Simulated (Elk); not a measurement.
## SrCl2 (Fm-3m): optical spectra by all-electron TDDFT kernels and BSE

Aim: the absorption spectrum of SrCl2 (Fm-3m) from independent particles, RPA, two TDDFT kernels and the Bethe-Salpeter equation.

Main program and level: Elk 11.2.3 (patched build); PBE with a scissors shift, linear response and BSE, all-electron APW+lo.

## Step 1: Set-up

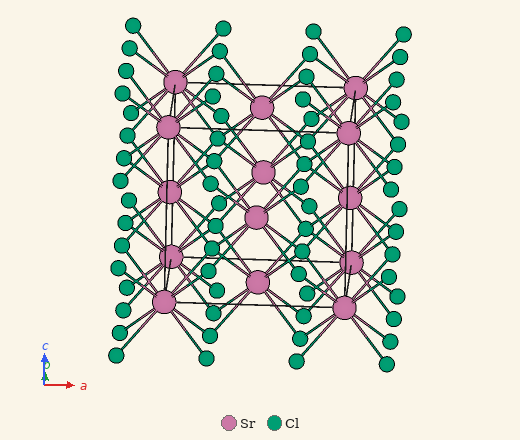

The cell as given, slightly off an axis (strontium pink, chlorine teal). This picture shows the conventional cell, with its axes. Some periodic images of atoms are drawn too.

The cell and positions come from the Crystallography Open Database and are kept as given unless a step says otherwise.

## Step 2: Ground state

elk.in

```
tasks
  0

xctype
  20

rgkmax
  8.5

gmaxvr
  18.0

lmaxapw
  10

lmaxo
  8

nxlo
  2

lorbcnd
  .true.

autolinengy
  .true.

tshift
  .false.

ngridk
  6 6 6

swidth
  0.0005

maxscl
  80

sppath
  './'

avec
  -0.0000000000 6.5920261268 6.5920261268
  6.5920261268 -0.0000000000 6.5920261268
  6.5920261268 6.5920261268 -0.0000000000

atoms
  2
  'Sr.in'
  1
  0.0000000000 0.0000000000 0.0000000000
  'Cl.in'
  2
  0.2500000000 0.2500000000 0.2500000000
  0.7500000000 0.7500000000 0.7500000000
```

On the command line:

```console
> OMP_NUM_THREADS=4 elk > log
```

Numbers of over 12 decimals in the logs are rounded to 6 here.

The program printed:

```text
┌─────────────────────────┐
│ Elk code version 11.2.3 │
└─────────────────────────┘

All units are atomic (Hartree, Bohr, etc.)

┌─────────────────────────────────────────────────┐
│ Ground-state run starting from atomic densities │
└─────────────────────────────────────────────────┘

Lattice vectors :
  -0.000000000       6.592026127       6.592026127
   6.592026127      -0.000000000       6.592026127
   6.592026127       6.592026127      -0.000000000

Reciprocal lattice vectors :
 -0.4765746666      0.4765746666      0.4765746666
  0.4765746666     -0.4765746666      0.4765746666
  0.4765746666      0.4765746666     -0.4765746666

Unit cell volume      :    572.9104654
Brillouin zone volume :   0.4329650590

Muffin-tin inner radius fraction :   0.1000000000E-01

Nuclei treated as point charges

Species : 1 (Sr)
 parameters loaded from : Sr.in
 name : strontium
 nuclear charge    :   -38.00000000
 electronic charge :    38.00000000
 atomic mass :    159721.4892
 muffin-tin radius :    2.600000000
 number of radial points in muffin-tin :   1193
 inner part over the whole radius :   0.9909106339E-02
 number on inner part of muffin-tin    :    847
 approximate nuclear radius :   0.8067967193E-04
 number of mesh points to nuclear radius :    415
 atomic positions (lattice), magnetic fields (Cartesian) :
  1 :   0.00000000  0.00000000  0.00000000    0.00000000  0.00000000  0.00000000

Species : 2 (Cl)
 parameters loaded from : Cl.in
 name : chlorine
 nuclear charge    :   -17.00000000
 electronic charge :    17.00000000
 atomic mass :    64626.86550
 muffin-tin radius :    2.200000000
 number of radial points in muffin-tin :    793
 inner part over the whole radius :   0.9992010025E-02
 number on inner part of muffin-tin    :    555
 approximate nuclear radius :   0.6305718926E-04
 number of mesh points to nuclear radius :    253
 atomic positions (lattice), magnetic fields (Cartesian) :
  1 :   0.25000000  0.25000000  0.25000000    0.00000000  0.00000000  0.00000000
  2 :  -0.25000000 -0.25000000 -0.25000000    0.00000000  0.00000000  0.00000000

Total number of atoms per unit cell :    3
Total muffin-tin volume :    162.8266528
 ratio of muffin-tin to unit cell volume :   0.2842095976

Spin treatment :
 spin-unpolarised

Number of Bravais lattice symmetries :   48
Number of crystal symmetries         :   48
Crystal has inversion symmetry
Real symmetric eigensolver will be used

k-point grid :      6     6     6
k-point offset :    0.000000000       0.000000000       0.000000000
k-point set is reduced with full crystal symmetry group
Total number of k-points :       16

Muffin-tin radius times maximum |G+k| :    8.500000000
 using average radius
Maximum |G+k| for APW functions       :    3.642857143
Maximum (1/2)|G+k|²                   :    6.635204082
Maximum |G| for potential and density :    18.00000000
[...]
electron kinetic            :      4204.2058491304
 core electron kinetic       :      4118.7252739217
 Coulomb                     :     -8146.2084653571
 Coulomb potential           :     -6389.7547704033
 nuclear-nuclear             :     -454.05839712825
 electron-nuclear            :     -9001.6158845650
 Hartree                     :      1309.4658163361
 Madelung                    :     -4951.3310801555
 xc potential                :     -219.51273192428
 exchange                    :     -158.61249435431
 correlation                 :     -3.225386
 electron entropic           :    -0.10315834642063E-11
 total energy                :     -4103.8404968558

Difference between fixed linearisation and Fermi energies (dlefe) :  -0.5522500390E-01

Density of states at Fermi energy :   0.1999087364E-06
 (states/Hartree/unit cell)

Estimated indirect band gap :   0.2131381403
 from k-point 13 to k-point 1
Estimated direct band gap   :   0.2241255723
 at k-point 1

Charges :
 core                        :    48.00000000
 valence                     :    24.00000000
 interstitial                :    4.560731361
 muffin-tins (core leakage)
  species : 1 (Sr)
   atom 1                    :    35.85027050     (  0.2828936350E-04)
  species : 2 (Cl)
   atom 1                    :    15.79449907     (  0.1486525848E-04)
   atom 2                    :    15.79449907     (  0.1486525848E-04)
 total in muffin-tins        :    67.43926864
 total calculated charge     :    72.00001296
 total charge                :    72.00000000
 error                       :   0.1296268657E-04

[... loops left out ...]

┌──────────────────┐
│ Loop number : 15 │
└──────────────────┘

Energies :
 Fermi                       :     0.62354799585764E-01
 sum of occupied eigenvalues :     -2395.7017510635
 electron kinetic            :      4203.2370789142
 core electron kinetic       :      4117.8702152961
 Coulomb                     :     -8144.6434152159
 Coulomb potential           :     -6388.8352114689
 nuclear-nuclear             :     -454.05839712825
 electron-nuclear            :     -8999.1486511062
 Hartree                     :      1308.5636330186
 Madelung                    :     -4950.2258094814
 xc potential                :     -210.10361850885
 exchange                    :     -158.49811196569
 correlation                 :     -3.225540
 electron entropic           :    -0.10287589707109E-11
 total energy                :     -4103.1299880233

Difference between fixed linearisation and Fermi energies (dlefe) :  -0.5757067428E-01

Density of states at Fermi energy :   0.1999079692E-06
 (states/Hartree/unit cell)

Estimated indirect band gap :   0.1965428013
 from k-point 13 to k-point 1
Estimated direct band gap   :   0.2025979383
 at k-point 13

Charges :
 core                        :    48.00000000
 valence                     :    24.00000000
 interstitial                :    4.668495108
 muffin-tins (core leakage)
  species : 1 (Sr)
   atom 1                    :    35.90865124     (  0.2809703222E-04)
  species : 2 (Cl)
   atom 1                    :    15.71142682     (  0.1523211071E-04)
   atom 2                    :    15.71142682     (  0.1523211071E-04)
 total in muffin-tins        :    67.33150489
 total calculated charge     :    72.00000931
 total charge                :    72.00000000
 error                       :   0.9313582652E-05

┌──────────────────────────────┐
│ Self-consistent loop stopped │
└──────────────────────────────┘

Wrote STATE.OUT
```

Wall time 21 s (4 threads of Arm Neoverse V1, shared host); peak memory 0.29 GiB.

Gap 5.35 eV, least direct gap 5.51 eV on this mesh.

## Step 3: TB09 potential

The TB09 potential is fitted to give wider gaps than a GGA at the cost of a density functional; the difference of the two least direct gaps sets the scissors shift.

elk.in, as its differences from that of step 2:

```diff
@@ -4,3 +4,3 @@
 xctype
-  20
+  100 208 12
 
@@ -18,9 +18,3 @@
 
-nxlo
-  2
-
 lorbcnd
-  .true.
-
-autolinengy
   .true.
@@ -37,3 +31,12 @@
 maxscl
-  80
+  35
+
+mixtype
+  3
+
+epspot
+  1.e-5
+
+epsengy
+  1.0
```

On the command line:

```console
> OMP_NUM_THREADS=4 elk > log
```

The program printed:

```text
┌─────────────────────────┐
│ Elk code version 11.2.3 │
└─────────────────────────┘

All units are atomic (Hartree, Bohr, etc.)

┌─────────────────────────────────────────────────┐
│ Ground-state run starting from atomic densities │
└─────────────────────────────────────────────────┘

Lattice vectors :
  -0.000000000       6.592026127       6.592026127
   6.592026127      -0.000000000       6.592026127
   6.592026127       6.592026127      -0.000000000

Reciprocal lattice vectors :
 -0.4765746666      0.4765746666      0.4765746666
[...]
muffin-tins (core leakage)
  species : 1 (Sr)
   atom 1                    :    35.91573446     (  0.2527538952E-04)
  species : 2 (Cl)
   atom 1                    :    15.88887710     (  0.1431995143E-04)
   atom 2                    :    15.88887710     (  0.1431995143E-04)
 total in muffin-tins        :    67.69348866
 total calculated charge     :    72.00003988
 total charge                :    72.00000000
 error                       :   0.3987954859E-04

Tran-Blaha '09 constant c :    1.364834923

┌──────────────────────────────┐
│ Self-consistent loop stopped │
└──────────────────────────────┘

Wrote STATE.OUT
[key lines of the parts left out:]
total energy                :     -3940.8813467047
```

Run time: 71 s. Hardware: 4 threads; peak memory 0.3 GiB.

Gap 7.56 eV, least direct gap 7.56 eV on this mesh. The potential's own target was not met, but the gap had settled. The shift taken is 2.047 eV.

## Step 4: Shifted mesh for spectra

Spectra converge faster on a mesh shifted off the symmetry points, so the states are solved again there.

elk.in, as its differences from that of step 3:

```diff
@@ -4,3 +4,3 @@
 xctype
-  100 208 12
+  20
 
@@ -18,3 +18,9 @@
 
+nxlo
+  2
+
 lorbcnd
+  .true.
+
+autolinengy
   .true.
@@ -25,3 +31,3 @@
 ngridk
-  6 6 6
+  4 4 4
 
@@ -31,12 +37,9 @@
 maxscl
-  35
+  80
 
-mixtype
-  3
+vkloff
+  0.05 0.15 0.25
 
-epspot
-  1.e-5
-
-epsengy
-  1.0
+nempty
+  10
```

On the command line:

```console
> OMP_NUM_THREADS=4 elk > log
```

The program printed:

```text
┌─────────────────────────┐
│ Elk code version 11.2.3 │
└─────────────────────────┘

All units are atomic (Hartree, Bohr, etc.)

┌─────────────────────────────────────────────────┐
│ Ground-state run starting from atomic densities │
└─────────────────────────────────────────────────┘

Lattice vectors :
  -0.000000000       6.592026127       6.592026127
   6.592026127      -0.000000000       6.592026127
   6.592026127       6.592026127      -0.000000000

Reciprocal lattice vectors :
 -0.4765746666      0.4765746666      0.4765746666
[...]
interstitial                :    4.668487328
 muffin-tins (core leakage)
  species : 1 (Sr)
   atom 1                    :    35.90865011     (  0.2809714830E-04)
  species : 2 (Cl)
   atom 1                    :    15.71143128     (  0.1523211438E-04)
   atom 2                    :    15.71143128     (  0.1523211438E-04)
 total in muffin-tins        :    67.33151267
 total calculated charge     :    72.00001088
 total charge                :    72.00000000
 error                       :   0.1087845091E-04

┌──────────────────────────────┐
│ Self-consistent loop stopped │
└──────────────────────────────┘

Wrote STATE.OUT
[key lines of the parts left out:]
total energy                :     -4103.1299866316
```

Run time: 61 s. Hardware: 4 threads; peak memory 0.32 GiB; 3.7 min of CPU time.

Gap 5.43 eV, least direct gap 5.56 eV on this mesh.

## Step 5: Independent particles

The simplest spectrum: a sum over transitions, no local fields.

elk.in, as its differences from that of step 4:

```diff
@@ -1,3 +1,4 @@
 tasks
-  0
+  120
+  121
 
@@ -33,8 +34,2 @@
 
-swidth
-  0.0005
-
-maxscl
-  80
-
 vkloff
@@ -44,2 +39,20 @@
   10
+
+swidth
+  0.00551
+
+scissor
+  0.07522
+
+gmaxrf
+  2.5
+
+wplot
+  331 100 0
+  0.0 0.6086
+
+optcomp
+  1 1
+  2 2
+  3 3
```

On the command line:

```console
> OMP_NUM_THREADS=4 elk > log
```

The program printed:

```text
┌─────────────────────────────────┐
│ Elk code version 11.2.3 started │
└─────────────────────────────────┘

Info(readinput): the functional depends on the density's gradient
 muffin-tin radial points multiplied by    2.00000
 (not where nrmtscf is given)

┌────────────────────┐
│ Current task : 120 │
└────────────────────┘

Info(genpmat): 1 of 64 k-points
Info(genpmat): 2 of 64 k-points
[... further progress lines ...]

Info(writepmat):
 momentum matrix elements written to file PMAT.OUT

┌────────────────────┐
│ Current task : 121 │
└────────────────────┘
Info(dielectric): 1 of 64 k-points
Info(dielectric): 2 of 64 k-points
[... further progress lines ...]

Info(dielectric):
 dielectric tensor written to EPSILON_ij.OUT
 optical conductivity written to SIGMA_ij.OUT
 for components
  i = 1, j = 1
  i = 2, j = 2
  i = 3, j = 3

┌──────────────────┐
│ Elk code stopped │
└──────────────────┘
```

The job ended after 3.3 s (4 threads; peak memory 0.21 GiB; 11 s of CPU time).

ε(0) = 2.82, tallest peak 6.64 at 9.91 eV.

## Step 6: RPA with local fields

Local fields come in through the Hartree kernel.

elk.in, as its differences from that of step 5:

```diff
@@ -1,4 +1,3 @@
 tasks
-  120
-  121
+  320
 
@@ -47,3 +46,3 @@
 gmaxrf
-  2.5
+  1.5
 
@@ -57,2 +56,5 @@
   3 3
+
+fxctype
+  1
```

On the command line:

```console
> OMP_NUM_THREADS=4 elk > log
```

The program printed:

```text
┌─────────────────────────────────┐
│ Elk code version 11.2.3 started │
└─────────────────────────────────┘

Info(readinput): the functional depends on the density's gradient
 muffin-tin radial points multiplied by    2.00000
 (not where nrmtscf is given)

┌────────────────────┐
│ Current task : 320 │
└────────────────────┘
Info(tddftlr): 1 of 64 k-points
Info(tddftlr): 2 of 64 k-points
[... further progress lines ...]

Info(tddftlr):
 Dielectric tensor written to EPSILON_TDDFT_ij.OUT
 Inverse written to EPSINV_TDDFT_ij.OUT
 Macroscopic part written to EPSM_TDDFT_ij.OUT
 for components
  i = 1, j = 1
  i = 2, j = 2
  i = 3, j = 3

 Faraday angle parameters Δδ and Δβ written to FARADAY.OUT
 MOKE Kerr angle written to KERR_TDDFT.OUT
 Magnetic linear dichroism (MLD) spectrum written to MLD.OUT

 Note that the q-vector is zero and therefore the head of the
 tensor is a 3 × 3 matrix and the wings are 3 × ngrf matrices

┌──────────────────┐
│ Elk code stopped │
└──────────────────┘
```

Wall time 14 s (4 threads); peak memory 0.24 GiB; 52 s of CPU time.

ε(0) = 2.47, tallest peak 4.74 at 9.96 eV.

## Step 7: Bootstrap kernel

The bootstrap kernel is long-ranged and tied to the screening, and can bind an exciton.

elk.in, as its differences from that of step 6:

```diff
@@ -58,3 +58,3 @@
 fxctype
-  1
+  210
```

On the command line:

```console
> OMP_NUM_THREADS=4 elk > log
```

The program printed:

```text
┌─────────────────────────────────┐
│ Elk code version 11.2.3 started │
└─────────────────────────────────┘

Info(readinput): the functional depends on the density's gradient
 muffin-tin radial points multiplied by    2.00000
 (not where nrmtscf is given)

┌────────────────────┐
│ Current task : 320 │
└────────────────────┘
Info(tddftlr): 1 of 64 k-points
Info(tddftlr): 2 of 64 k-points
[... further progress lines ...]
Info(tddftlr): done 10 bootstrap iterations
 head of matrix v⁻¹⸍² f_xc v⁻¹⸍² :   0.2591885912
  multiplied by -4π gives α :   -3.257059897

Info(tddftlr):
 Dielectric tensor written to EPSILON_TDDFT_ij.OUT
 Inverse written to EPSINV_TDDFT_ij.OUT
 Macroscopic part written to EPSM_TDDFT_ij.OUT
 for components
  i = 1, j = 1
  i = 2, j = 2
  i = 3, j = 3

 Faraday angle parameters Δδ and Δβ written to FARADAY.OUT
 MOKE Kerr angle written to KERR_TDDFT.OUT
 Magnetic linear dichroism (MLD) spectrum written to MLD.OUT

 Note that the q-vector is zero and therefore the head of the
 tensor is a 3 × 3 matrix and the wings are 3 × ngrf matrices

┌──────────────────┐
│ Elk code stopped │
└──────────────────┘
```

The job ended after 14 s (4 threads; peak memory 0.24 GiB).

ε(0) = 2.90, tallest peak 9.98 at 8.96 eV.

## Step 8: Adiabatic LDA kernel

A local kernel lacks the 1/q² term that binds excitons in a solid.

elk.in, as its differences from that of step 7:

```diff
@@ -58,3 +58,3 @@
 fxctype
-  210
+  3
```

On the command line:

```console
> OMP_NUM_THREADS=4 elk > log
```

The program printed:

```text
┌─────────────────────────────────┐
│ Elk code version 11.2.3 started │
└─────────────────────────────────┘

Info(readinput): the functional depends on the density's gradient
 muffin-tin radial points multiplied by    2.00000
 (not where nrmtscf is given)

┌────────────────────┐
│ Current task : 320 │
└────────────────────┘
Info(tddftlr): 1 of 64 k-points
Info(tddftlr): 2 of 64 k-points
[... further progress lines ...]

Info(tddftlr):
 Dielectric tensor written to EPSILON_TDDFT_ij.OUT
 Inverse written to EPSINV_TDDFT_ij.OUT
 Macroscopic part written to EPSM_TDDFT_ij.OUT
 for components
  i = 1, j = 1
  i = 2, j = 2
  i = 3, j = 3

 Faraday angle parameters Δδ and Δβ written to FARADAY.OUT
 MOKE Kerr angle written to KERR_TDDFT.OUT
 Magnetic linear dichroism (MLD) spectrum written to MLD.OUT

 Note that the q-vector is zero and therefore the head of the
 tensor is a 3 × 3 matrix and the wings are 3 × ngrf matrices

┌──────────────────┐
│ Elk code stopped │
└──────────────────┘
```

Elapsed: 18 s, on 4 threads; peak memory 0.24 GiB.

ε(0) = 2.59, tallest peak 5.04 at 9.96 eV.

## Step 9: Inverse dielectric matrix

The static inverse dielectric matrix screens the electron-hole attraction in the next steps.

elk.in, as its differences from that of step 8:

```diff
@@ -1,3 +1,3 @@
 tasks
-  320
+  180
 
@@ -46,3 +46,3 @@
 gmaxrf
-  1.5
+  2.5
 
@@ -56,5 +56,2 @@
   3 3
-
-fxctype
-  3
```

On the command line:

```console
> OMP_NUM_THREADS=4 elk > log
```

The program printed:

```text
┌─────────────────────────────────┐
│ Elk code version 11.2.3 started │
└─────────────────────────────────┘

Info(readinput): the functional depends on the density's gradient
 muffin-tin radial points multiplied by    2.00000
 (not where nrmtscf is given)

┌────────────────────┐
│ Current task : 180 │
└────────────────────┘

Info(epsinv): 1 of 8 q-points
Info(epsinv): 2 of 8 q-points
[... further progress lines ...]

Info(writeepsinv):
 inverse RPA dielectric function, ϵ⁻¹(G,G',q,w), written to EPSINV.OUT

┌──────────────────┐
│ Elk code stopped │
└──────────────────┘
```

The job ended after 4.1 min (4 threads; peak memory 0.25 GiB; 16 min of CPU time).

## Step 10: BSE

Light makes an electron and a hole together. The Bethe-Salpeter equation adds their screened attraction and their exchange, in a window of bands around the gap.

elk.in, as its differences from that of step 9:

```diff
@@ -1,3 +1,5 @@
 tasks
-  180
+  185
+  186
+  187
 
@@ -57,2 +59,8 @@
 
+nvbse
+  4
+
+ncbse
+  4
+
 sppath
```

On the command line:

```console
> OMP_NUM_THREADS=4 elk > log
```

The program printed:

```text
┌─────────────────────────────────┐
│ Elk code version 11.2.3 started │
└─────────────────────────────────┘

Info(readinput): the functional depends on the density's gradient
 muffin-tin radial points multiplied by    2.00000
 (not where nrmtscf is given)

┌────────────────────┐
│ Current task : 185 │
└────────────────────┘

Info(writehmlbse): setting up BSE Hamiltonian matrix
Info(hmlxbse): 1 of 64 k-points
Info(hmlxbse): 2 of 64 k-points
[... further progress lines ...]

Info(writehmlbse): BSE Hamiltonian matrix written to HMLBSE.OUT

┌────────────────────┐
│ Current task : 186 │
└────────────────────┘
Info(writeevbse): diagonalising the BSE Hamiltonian matrix

Info(writeevbse):
 BSE eigenvectors and eigenvalues written to EVBSE.OUT
 BSE eigenvalues written to EIGVAL_BSE.OUT

┌────────────────────┐
│ Current task : 187 │
└────────────────────┘

Info(dielectric_bse):
 dielectric tensor written to EPSILON_BSE_ij.OUT
 for components
  i = 1, j = 1
  i = 2, j = 2
  i = 3, j = 3

┌──────────────────┐
│ Elk code stopped │
└──────────────────┘
```

It took 2.5 min on 4 threads; peak memory 0.28 GiB; 11 min of CPU time.

ε(0) = 1.90, tallest peak 6.88 at 7.35 eV; lowest state 6.613 eV.

The ε₂, BSE has structure finer than the step of the table below, so its rows give means over 1 eV, whole bins alone (the curve runs from 0 to 16.5 eV). Peaks (eV: height): 6.9: 4.41, 7.4: 6.88.

Broadening 0.15 eV; scissors 2.05 eV from TB09; shifted mesh; transition window only; mean of xx, yy and zz. Limits: finite bands, cutoff and mesh; exciton not shown settled in the k mesh. The ε₂, BSE by photon energy; means over each step:

| photon energy (eV) | ε₂, BSE |
| --- | --- |
| 1 | 0.00471 |
| 2 | 0.0105 |
| 3 | 0.0193 |
| 4 | 0.0357 |
| 5 | 0.0771 |
| 6 | 0.296 |
| 7 | 3.83 |
| 8 | 3.85 |
| 9 | 1.73 |
| 10 | 0.641 |
| 11 | 0.276 |
| 12 | 0.0534 |
| 13 | 0.0240 |
| 14 | 0.0149 |
| 15 | 0.0104 |
| 16 | 0.00764 |

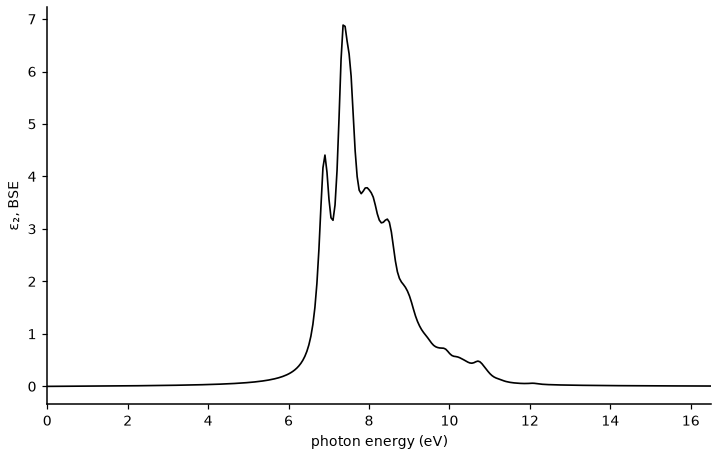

ε₂, BSE, plotted against photon energy.

(Continued in part 2 of 2.)

[Paths, hosts, dates, memory and timing lines, banners, echoed tables and standing remarks are left out of the program output.]

[Logs are printed without paths, hosts, clocks, repeated set-up lines and the standing remarks that a program may print on its own settings, such as how far it seeks lower states.]

[Runs of the session that timed out or met a known fault of the program may be left out.]

[Hosts, paths, dates, database ids (printed as entryN), source tags and the programs' standing remarks are cut or masked in the printed files.]
